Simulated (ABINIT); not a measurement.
# Quasiparticle gap of AgBr (F-43m) in ABINIT, part 2 of 3

How does a plane-wave GW calculation on AgBr (F-43m) run from the first input to the gap?

ABINIT 10.8.3; LDA and many-body steps on it, plane waves. Known limits of the many-body steps: not at the basis limit; d shell near the gap, gap tends to lie low; no spin-orbit coupling; coarse k mesh.

So far. Step 2 (Ground state): The gap is direct, at Γ.

### 3. Bands along the symmetry lines

Level of this step: DFT, LDA, plane waves, norm-conserving pseudopotentials (ABINIT).

Levels along a band path, at the cheap level, show where the edges lie and whether the meshes to come will hold them.

run.abi reads:

```
acell 3*1.0 Angstrom
rprim 
  -0.000000000000 3.119896340000 3.119896340000
  3.119896340000 -0.000000000000 3.119896340000
  3.119896340000 3.119896340000 -0.000000000000
ntypat 2
znucl 47 35
natom 2
typat 1 2
xred 
  0.000000000000 0.000000000000 0.000000000000
  0.750000000000 0.750000000000 0.750000000000
pp_dirpath "pseudos"
pseudos "Ag.upf, Br.upf"
ecut 39
iscf -2
irdden 1
kptopt 0
nkpt 50
kpt 
  0.00000000 0.00000000 0.00000000
  -0.06250000 -0.06250000 0.00000000
  -0.12500000 -0.12500000 0.00000000
  -0.18750000 -0.18750000 0.00000000
  -0.25000000 -0.25000000 0.00000000
  -0.31250000 -0.31250000 0.00000000
  -0.37500000 -0.37500000 0.00000000
  -0.43750000 -0.43750000 0.00000000
  -0.50000000 -0.50000000 0.00000000
  -0.48437500 -0.48437500 0.03125000
  -0.46875000 -0.46875000 0.06250000
  -0.45312500 -0.45312500 0.09375000
  -0.43750000 -0.43750000 0.12500000
  -0.42187500 -0.42187500 0.15625000
  -0.40625000 -0.40625000 0.18750000
  -0.39062500 -0.39062500 0.21875000
  -0.37500000 -0.37500000 0.25000000
  -0.37500000 0.00000000 0.37500000
  -0.32812500 0.00000000 0.32812500
  -0.28125000 0.00000000 0.28125000
  -0.23437500 0.00000000 0.23437500
  -0.18750000 0.00000000 0.18750000
  -0.14062500 0.00000000 0.14062500
  -0.09375000 0.00000000 0.09375000
  -0.04687500 0.00000000 0.04687500
  0.00000000 0.00000000 0.00000000
  0.00000000 0.00000000 0.06250000
  0.00000000 0.00000000 0.12500000
  0.00000000 0.00000000 0.18750000
  0.00000000 0.00000000 0.25000000
  0.00000000 0.00000000 0.31250000
  0.00000000 0.00000000 0.37500000
  0.00000000 0.00000000 0.43750000
  0.00000000 0.00000000 0.50000000
  -0.06250000 -0.03125000 0.46875000
  -0.12500000 -0.06250000 0.43750000
  -0.18750000 -0.09375000 0.40625000
  -0.25000000 -0.12500000 0.37500000
  -0.31250000 -0.15625000 0.34375000
  -0.37500000 -0.18750000 0.31250000
  -0.43750000 -0.21875000 0.28125000
  -0.50000000 -0.25000000 0.25000000
  -0.50000000 -0.28125000 0.21875000
  -0.50000000 -0.31250000 0.18750000
  -0.50000000 -0.34375000 0.15625000
  -0.50000000 -0.37500000 0.12500000
  -0.50000000 -0.40625000 0.09375000
  -0.50000000 -0.43750000 0.06250000
  -0.50000000 -0.46875000 0.03125000
  -0.50000000 -0.50000000 0.00000000
istwfk *1
nband 20
nbdbuf 2
tolwfr 1e-08
nstep 40
prtwf 0
prtvol 0
indata_prefix "in"
outdata_prefix "out"
tmpdata_prefix "tmp"
```

Command:

```console
$ OMP_NUM_THREADS=1 mpirun -n 8 abinit run.abi > log
```

Numbers of over 12 decimals in the logs are rounded to 6 here.

The program printed:

```text
.Version 10.8.3 of ABINIT. v10.8.2 released Aug 2026.

 Symmetries : space group F-4 3 m (#216); Bravais cF (face-center cubic)
[... echo of the input left out ...]
== DATASET  1 ==================================================================
-   mpi_nproc: 8, omp_nthreads: 1 (-1 if OMP is not activated)

--- !DatasetInfo
iteration_state: {dtset: 1, }
dimensions: {natom: 2, nkpt: 50, mband: 20, nsppol: 1, nspinor: 1, nspden: 1, mpw: 4801, }
cutoff_energies: {ecut:  39.0, pawecutdg:  -1.0, }
electrons: {nelect:   2.60000000E+01, charge:   0.00000000E+00, occopt:   1.00000000E+00, tsmear:   1.00000000E-02, }

 Real(R)+Recip(G) space primitive vectors, cartesian coordinates (Bohr,Bohr^-1):
 R(1)=  0.0000000  5.8957496  5.8957496  G(1)= -0.0848069  0.0848069  0.0848069
 R(2)=  5.8957496  0.0000000  5.8957496  G(2)=  0.0848069 -0.0848069  0.0848069
 R(3)=  5.8957496  5.8957496  0.0000000  G(3)=  0.0848069  0.0848069 -0.0848069
 Unit cell volume ucvol=  4.0987091E+02 bohr^3
 Angles (23,13,12)=  6.00000000E+01  6.00000000E+01  6.00000000E+01 degrees

 getcut: wavevector=  0.0000  0.0000  0.0000  ngfft=  48  48  48
         ecut(hartree)=     39.000   => boxcut(ratio)=   2.04781

--- Pseudopotential description ------------------------------------------------
- Ag Generated using ONCVPSP code by D. R. Hamann
- 47.00000  19.00000  180309                  znucl, zion, pspdat
12 -1012 2 -1 1484                            pspcod,pspxc,lmax,lloc,mmax
     nproj     2     2     2
  pspatm : epsatm=   27.75151743
         --- l  ekb(1:nproj) -->
             0    9.563916   -0.377404
             1    3.385278   -0.142579
             2   -1.707172   -0.417657
 pspatm: atomic psp has been read  and splines computed

- Br Generated using ONCVPSP code by D. R. Hamann
- 35.00000   7.00000  180309                  znucl, zion, pspdat
12 -1012 2 -1 1084                            pspcod,pspxc,lmax,lloc,mmax
     nproj     2     2     2
  pspatm : epsatm=   10.24179696
         --- l  ekb(1:nproj) -->
[...]
pspatm: atomic psp has been read  and splines computed

--------------------------------------------------------------------------------

================================================================================
 prteigrs : about to open file out_EIG
 Non-SCF case, kpt    1 (  0.00000  0.00000  0.00000), residuals and eigenvalues=
  6.55E-09  2.22E-09  5.75E-09  8.70E-09  2.76E-09  3.09E-09  5.17E-09  5.70E-09
  3.11E-09  4.61E-09  3.25E-09  8.15E-09  9.22E-09  6.34E-09  3.34E-09  6.36E-09
  8.15E-09  8.48E-09  5.31E-06  4.94E-06
 -3.2203E+00 -1.8823E+00 -1.8823E+00 -1.8823E+00 -4.6262E-01 -6.7718E-02
 -6.7718E-02 -6.7718E-02 -1.1300E-02 -1.1300E-02  7.8779E-02  7.8779E-02
  7.8779E-02  1.0765E-01  3.3852E-01  3.3852E-01  3.3852E-01  4.7651E-01
  5.1196E-01  5.1197E-01
 Non-SCF case, kpt    2 ( -0.06250 -0.06250  0.00000), residuals and eigenvalues=
[...]
4.9186E-01  5.1260E-01
 Non-SCF case, kpt    3 ( -0.12500 -0.12500  0.00000), residuals and eigenvalues=
[...]
1.65E-09  3.04E-09  5.80E-07  3.15E-08
[...]
5.1452E-01  5.1995E-01
[...]
Non-SCF case, kpt   49 ( -0.50000 -0.46875  0.03125), residuals and eigenvalues=
[...]
5.3722E-01  5.6468E-01
 Non-SCF case, kpt   50 ( -0.50000 -0.50000  0.00000), residuals and eigenvalues=
[...]
-4.8500E-02 -4.8500E-02 -9.2341E-03 -6.9173E-03  3.9314E-03  2.2938E-02
  2.2938E-02  2.2883E-01  2.5095E-01  3.8120E-01  4.4745E-01  4.4745E-01
  5.3486E-01  5.6296E-01

--- !ResultsGS
iteration_state: {dtset: 1, }
comment   : Summary of ground state results
lattice_vectors:
- [ -0.0000000,   5.8957496,   5.8957496, ]
- [  5.8957496,  -0.0000000,   5.8957496, ]
- [  5.8957496,   5.8957496,  -0.0000000, ]
lattice_lengths: [   8.33785,    8.33785,    8.33785, ]
lattice_angles: [ 60.000,  60.000,  60.000, ] # degrees, (23, 13, 12)
lattice_volume:   4.0987091E+02
convergence: {deltae:  0.000E+00, res2:  0.000E+00, residm:  9.978E-09, diffor:  0.000E+00, }
etotal    :  -1.70781803E+02
entropy   :   0.00000000E+00
fermie    :   7.87790950E-02
cartesian_stress_tensor: null
pressure_GPa: null
xred      :
- [  0.0000E+00,   0.0000E+00,   0.0000E+00, Ag]
- [  7.5000E-01,   7.5000E-01,   7.5000E-01, Br]
cartesian_forces: null
force_length_stats: {min: null, max: null, mean: null, }

 Integrated electronic density in atomic spheres:
 ------------------------------------------------
 Atom  Sphere_radius  Integrated_density
[...]
================================================================================

 ----iterations are completed or convergence reached----

 Mean square residual over all n,k,spin=   46.468E-10; max=  99.782E-10
 reduced coordinates (array xred) for    2 atoms
       0.000000000000      0.000000000000      0.000000000000
       0.750000000000      0.750000000000      0.750000000000

 cartesian coordinates (angstrom) at end:
[...]
length scales=  1.889726125908  1.889726125908  1.889726125908 bohr
              =  1.000000000000  1.000000000000  1.000000000000 angstroms
 prteigrs : about to open file out_EIG
 Eigenvalues (hartree) for nkpt=  50  k points:
 kpt#   1, nband= 20, wtk=  1.00000, kpt=  0.0000  0.0000  0.0000 (reduced coord)
[...]
kpt#   2, nband= 20, wtk=  1.00000, kpt= -0.0625 -0.0625  0.0000 (reduced coord)
[...]
kpt#   3, nband= 20, wtk=  1.00000, kpt= -0.1250 -0.1250  0.0000 (reduced coord)
[...]
kpt#  49, nband= 20, wtk=  1.00000, kpt= -0.5000 -0.4687  0.0313 (reduced coord)
[...]
0.44179    0.44789    0.53722    0.56468
 kpt#  50, nband= 20, wtk=  1.00000, kpt= -0.5000 -0.5000  0.0000 (reduced coord)
  -3.22027   -1.88228   -1.88227   -1.88227   -0.45401   -0.08086   -0.04850   -0.04850
  -0.00923   -0.00692    0.00393    0.02294    0.02294    0.22883    0.25095    0.38120
   0.44745    0.44745    0.53486    0.56296

== END DATASET(S) ==============================================================
================================================================================

 -outvars: echo values of variables after computation  --------
            nband          20
             nkpt          50
          spgroup         216
 [... the other variables as echoed above ...]

 Calculation completed.
```

Wall time 12 s (8 MPI ranks of Arm Neoverse V1, shared host); peak memory 0.58 GiB; 93 s of CPU time.

This step gave:

| Quantity | Value |
| --- | --- |
| gap | 0.7856 eV |
| k of the valence top | 0, 0, 0 |
| k of the conduction bottom | 0, 0, 0 |
| least direct gap | 0.7856 eV |

The gap is 0.786 eV, as in the run before at this level.

Electronic bands along the path, in eV, zero at the top of the highest filled band:

```csv
point,band 10,band 11,band 12,band 13,band 14,band 15,band 16,band 17
Γ,-2.45,0.00,0.00,0.00,0.79,7.07,7.07,7.07
X,-2.33,-2.04,-1.52,-1.52,4.08,4.68,8.23,10.03
U,-2.40,-2.21,-1.59,-1.19,4.55,5.28,7.82,8.92
jump to K,-2.40,-2.21,-1.59,-1.19,4.55,5.28,7.82,8.92
Γ,-2.45,0.00,0.00,0.00,0.79,7.07,7.07,7.07
L,-2.40,-2.32,-0.62,-0.62,3.02,6.63,7.47,7.47
W,-2.24,-2.16,-1.92,-1.23,5.06,5.63,6.94,7.90
X,-2.33,-2.04,-1.52,-1.52,4.08,4.68,8.23,10.03
```

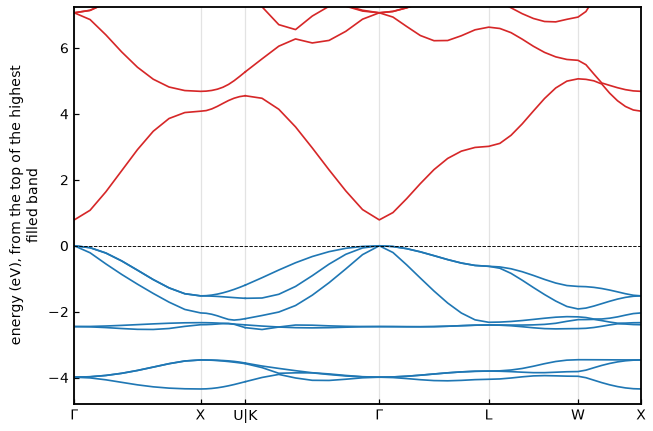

Electronic bands along the path; lines of filled and empty bands in two colours.

### 4. Empty states on the mesh, 4×4×4 mesh, 75 bands

The sums over transitions need many empty states on a uniform mesh; this step solves for them.

run.abi reads:

```
acell 3*1.0 Angstrom
rprim 
  -0.000000000000 3.119896340000 3.119896340000
  3.119896340000 -0.000000000000 3.119896340000
  3.119896340000 3.119896340000 -0.000000000000
ntypat 2
znucl 47 35
natom 2
typat 1 2
xred 
  0.000000000000 0.000000000000 0.000000000000
  0.750000000000 0.750000000000 0.750000000000
pp_dirpath "pseudos"
pseudos "Ag.upf, Br.upf"
ecut 39
ngkpt 4 4 4
nshiftk 1
shiftk 0 0 0
kptopt 1
chksymbreak 0
iscf -2
irdden 1
istwfk *1
nband 75
nbdbuf 6
tolwfr 1e-09
nstep 60
prtvol 0
indata_prefix "in"
outdata_prefix "out"
tmpdata_prefix "tmp"
```

The program printed:

```text
.Version 10.8.3 of ABINIT. v10.8.2 released Aug 2026.

 Symmetries : space group F-4 3 m (#216); Bravais cF (face-center cubic)
[... echo of the input left out ...]
== DATASET  1 ==================================================================
-   mpi_nproc: 8, omp_nthreads: 1 (-1 if OMP is not activated)

--- !DatasetInfo
iteration_state: {dtset: 1, }
dimensions: {natom: 2, nkpt: 8, mband: 75, nsppol: 1, nspinor: 1, nspden: 1, mpw: 4801, }
cutoff_energies: {ecut:  39.0, pawecutdg:  -1.0, }
electrons: {nelect:   2.60000000E+01, charge:   0.00000000E+00, occopt:   1.00000000E+00, tsmear:   1.00000000E-02, }

 Real(R)+Recip(G) space primitive vectors, cartesian coordinates (Bohr,Bohr^-1):
 R(1)=  0.0000000  5.8957496  5.8957496  G(1)= -0.0848069  0.0848069  0.0848069
 R(2)=  5.8957496  0.0000000  5.8957496  G(2)=  0.0848069 -0.0848069  0.0848069
 R(3)=  5.8957496  5.8957496  0.0000000  G(3)=  0.0848069  0.0848069 -0.0848069
 Unit cell volume ucvol=  4.0987091E+02 bohr^3
 Angles (23,13,12)=  6.00000000E+01  6.00000000E+01  6.00000000E+01 degrees

 getcut: wavevector=  0.0000  0.0000  0.0000  ngfft=  48  48  48
         ecut(hartree)=     39.000   => boxcut(ratio)=   2.04781

--- Pseudopotential description ------------------------------------------------
- Ag Generated using ONCVPSP code by D. R. Hamann
- 47.00000  19.00000  180309                  znucl, zion, pspdat
12 -1012 2 -1 1484                            pspcod,pspxc,lmax,lloc,mmax
     nproj     2     2     2
  pspatm : epsatm=   27.75151743
         --- l  ekb(1:nproj) -->
             0    9.563916   -0.377404
             1    3.385278   -0.142579
             2   -1.707172   -0.417657
 pspatm: atomic psp has been read  and splines computed

- Br Generated using ONCVPSP code by D. R. Hamann
- 35.00000   7.00000  180309                  znucl, zion, pspdat
12 -1012 2 -1 1084                            pspcod,pspxc,lmax,lloc,mmax
     nproj     2     2     2
  pspatm : epsatm=   10.24179696
         --- l  ekb(1:nproj) -->
[...]
pspatm: atomic psp has been read  and splines computed

--------------------------------------------------------------------------------

================================================================================
 prteigrs : about to open file out_EIG
 Non-SCF case, kpt    1 (  0.00000  0.00000  0.00000), residuals and eigenvalues=
  8.17E-10  1.37E-10  3.38E-10  5.28E-10  2.21E-10  1.88E-10  4.35E-10  5.10E-10
  1.01E-10  1.15E-10  2.02E-10  4.63E-10  8.09E-10  5.94E-11  9.27E-11  1.88E-10
  9.04E-10  4.85E-11  3.83E-10  8.57E-10  6.28E-11  1.25E-10  9.00E-10  1.53E-10
[...]
-3.2203E+00 -1.8823E+00 -1.8823E+00 -1.8823E+00 -4.6262E-01 -6.7718E-02
 -6.7718E-02 -6.7718E-02 -1.1300E-02 -1.1300E-02  7.8779E-02  7.8779E-02
  7.8779E-02  1.0765E-01  3.3852E-01  3.3852E-01  3.3852E-01  4.7651E-01
[...]
1.6652E+00  1.7150E+00  1.7150E+00  1.7150E+00  1.7394E+00  1.7394E+00
  1.7394E+00  1.9657E+00  2.0675E+00  2.0675E+00  2.0675E+00  2.1146E+00
[...]
prteigrs : prtvol=0 or 1, do not print more k-points.

--- !ResultsGS
iteration_state: {dtset: 1, }
comment   : Summary of ground state results
lattice_vectors:
- [ -0.0000000,   5.8957496,   5.8957496, ]
- [  5.8957496,  -0.0000000,   5.8957496, ]
- [  5.8957496,   5.8957496,  -0.0000000, ]
lattice_lengths: [   8.33785,    8.33785,    8.33785, ]
lattice_angles: [ 60.000,  60.000,  60.000, ] # degrees, (23, 13, 12)
lattice_volume:   4.0987091E+02
convergence: {deltae:  0.000E+00, res2:  0.000E+00, residm:  9.994E-10, diffor:  0.000E+00, }
etotal    :  -1.70781803E+02
entropy   :   0.00000000E+00
fermie    :   7.87790950E-02
cartesian_stress_tensor: null
pressure_GPa: null
xred      :
- [  0.0000E+00,   0.0000E+00,   0.0000E+00, Ag]
- [  7.5000E-01,   7.5000E-01,   7.5000E-01, Br]
cartesian_forces: null
force_length_stats: {min: null, max: null, mean: null, }

 Integrated electronic density in atomic spheres:
 ------------------------------------------------
 Atom  Sphere_radius  Integrated_density
[...]
================================================================================

 ----iterations are completed or convergence reached----

 Mean square residual over all n,k,spin=   41.551E-11; max=  99.943E-11
 reduced coordinates (array xred) for    2 atoms
[...]
0.750000000000      0.750000000000      0.750000000000

 cartesian coordinates (angstrom) at end:
    1      0.000000     0.000000     0.000000
    2      4.679845     4.679845     4.679845
 length scales=  1.889726125908  1.889726125908  1.889726125908 bohr
              =  1.000000000000  1.000000000000  1.000000000000 angstroms
 prteigrs : about to open file out_EIG
 Eigenvalues (hartree) for nkpt=   8  k points:
 kpt#   1, nband= 75, wtk=  0.01563, kpt=  0.0000  0.0000  0.0000 (reduced coord)
[...]
1.50162    1.55508    1.64176    1.66524    1.66524    1.71499    1.71499    1.71499
   1.73944    1.73944    1.73944    1.96572    2.06752    2.06752    2.06752    2.11456
   2.11460    2.15584    2.15911
 prteigrs : prtvol=0 or 1, do not print more k-points.

== END DATASET(S) ==============================================================
================================================================================

 -outvars: echo values of variables after computation  --------
            nband          75
             nkpt           8
          spgroup         216
 [... the other variables as echoed above ...]

 Calculation completed.
```

Elapsed: 12 s, on 8 MPI ranks; peak memory 0.57 GiB.

Numbers from this step:

```yaml
gap: 0.7856 eV
k_of_the_valence_top: 0, 0, 0
k_of_the_conduction_bottom: 0, 0, 0
least_direct_gap: 0.7856 eV
k_points_computed: 8
lowest_point_of_the_top_converged_band_above_the_valence_top: 49.76 eV
```

On this mesh the gap is 0.786 eV.

### 5. Screening, 4×4×4 mesh, 69 bands, screening to 106.1 eV

The RPA dielectric matrix is built and inverted for each q.

This step: RPA screening on LDA, plane waves, norm-conserving pseudopotentials.

run.abi: that of step 4 with these lines changed.

```diff
@@ -20,10 +20,11 @@
 chksymbreak 0
-iscf -2
-irdden 1
 istwfk *1
-nband 75
-nbdbuf 6
-tolwfr 1e-09
-nstep 60
-prtvol 0
+occopt 1
+irdwfk 1
+optdriver 3
+nband 69
+ecuteps 3.9
+inclvkb 2
+awtr 1
+symchi 1
 indata_prefix "in"
```

The program printed:

```text
.Version 10.8.3 of ABINIT. v10.8.2 released Aug 2026.

 Symmetries : space group F-4 3 m (#216); Bravais cF (face-center cubic)
[... echo of the input left out ...]
== DATASET  1 ==================================================================
-   mpi_nproc: 8, omp_nthreads: 1 (-1 if OMP is not activated)

--- !DatasetInfo
iteration_state: {dtset: 1, }
dimensions: {natom: 2, nkpt: 8, mband: 69, nsppol: 1, nspinor: 1, nspden: 1, mpw: 4801, }
cutoff_energies: {ecut:  39.0, pawecutdg:  -1.0, }
electrons: {nelect:   2.60000000E+01, charge:   0.00000000E+00, occopt:   1.00000000E+00, tsmear:   1.00000000E-02, }

 SCREENING: Calculation of the susceptibility and dielectric matrices

 Based on a program developped by R.W. Godby, V. Olevano, G. Onida, and L. Reining.
 Incorporated in ABINIT by V. Olevano, G.-M. Rignanese, and M. Torrent.
.Using double precision arithmetic ; gwpc =  8

[... cell and pseudopotentials left out ...]
--------------------------------------------------------------------------------

 ==== K-mesh for the wavefunctions ====
 Number of points in the irreducible wedge :     8
[... list of points left out ...]
 Together with 24 symmetry operations and time-reversal symmetry
 yields    64 points in the full Brillouin Zone.

 ==== Q-mesh for the screening function ====
 Number of points in the irreducible wedge :     8
[... list of points left out ...]
 Together with 24 symmetry operations and time-reversal symmetry
 yields    64 points in the full Brillouin Zone.

 setmesh: FFT mesh size selected  =    32x   32x   32
          total number of points  =        32768

 vcoul_init : cutoff-mode = AUXILIARY_FUNCTION
 q-points for optical limit:   1
     1)      0.000010    0.000020    0.000030

- screening: taking advantage of time-reversal symmetry
- Maximum band index for partially occupied states nbvw = 13
- Remaining bands to be divided among processors   nbcw = 56
- Number of bands treated by each node ~7

 Number of electrons calculated from density =   26.0000; Expected =   26.0000
 average of density, n =  0.063435
 r_s =    1.5555
 omega_plasma =   24.2951 [eV]

 calculating chi0 at frequencies [eV] :
  1    0.000000E+00    0.000000E+00
  2    0.000000E+00    2.429510E+01

--------------------------------------------------------------------------------
  q-point number  1        q = ( 0.000000, 0.000000, 0.000000) [r.l.u.]
--------------------------------------------------------------------------------
[... chi0 elements left out ...]
 For q-point:  0.000010 0.000020 0.000030
  dielectric constant =  10.8005
  dielectric constant without local fields =  11.3157

  Average fulfillment of the sum rule on Im[epsilon] for q-point    1 :     49.26  [%]
[... wings left out ...]
  q-point number  2        q = ( 0.250000, 0.000000, 0.000000) [r.l.u.]
--------------------------------------------------------------------------------
[... chi0 elements left out ...]
  Average fulfillment of the sum rule on Im[epsilon] for q-point    2 :     64.61  [%]

 [... 6 further q-points ...]
```

Run time: 12 s. Hardware: 8 MPI ranks; peak memory 1.4 GiB; 94 s of CPU time.

Numbers from this step:

- ε∞ with local fields, on this mesh, along the program's q direction: 10.80
- the same without local fields: 11.32
- plasma frequency: 24.30 eV
- plane waves in the screening matrix: 169

Local fields lower ε∞ by 5 %.

[end of part 2 of 3]

[Paths, hosts, dates, memory and timing lines, banners, echoed tables and standing remarks are left out of the program output.]

[Logs are printed without paths, hosts, clocks, repeated set-up lines and the standing remarks that a program may print on its own settings, such as how far it seeks lower states.]

[Runs of the session that timed out or met a known fault of the program may be left out.]

[Hosts, paths, dates, database ids (printed as entryN), source tags and the programs' standing remarks are cut or masked in the printed files.]

[G0W0 gaps are taken among the corrected bands and points alone; a level outside them can change the order at an edge.]

[Where the unnamed code stands beside ABINIT at settings called matched, ABINIT's density can come from a denser mesh and the files from another edition; pairs whose starting gaps differed by over 0.03 eV were left out, so agreement reads better than it is.]
